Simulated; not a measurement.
# The gap of Mg₂Al₂Se₅ monolayer as spectra show it

Mg₂Al₂Se₅ monolayer; a = 3.887 Å in the plane. An LDA calculation by the program (a plane-wave cutoff of 420 eV and 12 × 12 × 1 k-points). Each shell's density of states is weighted with its atomic cross section and its angular factor (linearly polarised light, analyser at 10°) and broadened (Gaussian of 0.35 eV, Lorentzian of 0.05 eV growing by 0.05 eV per eV of depth). Atoms further below the surface count less. The inverse spectrum is the broadened density of empty states without matrix elements.

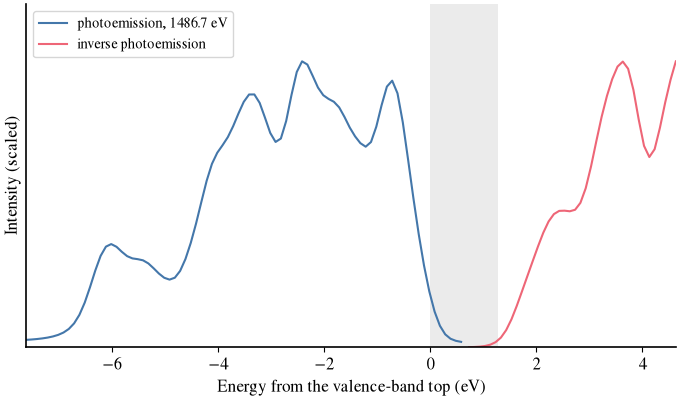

The levels leave a gap of 1.3 eV (shaded). Read at a tenth of each curve's maximum in the plot, the two spectra stand 1.4 eV apart: broadening carries the photoemission edge 0.1 eV into the gap and the inverse spectrum sets in 0.3 eV above the lowest empty state, since few states lie there. By the density of states the highest filled states are almost purely Se 4p (95 %).

LDA as a rule gives too small a gap.

The run (SCF, states at listed k-points, fields at the nuclei and DOS, LDA, Mg2Al2Se5, 9 atoms, k-mesh 12×12×1, cutoff 420 eV) took 50 s on 2 threads of Arm Neoverse V1, shared host.
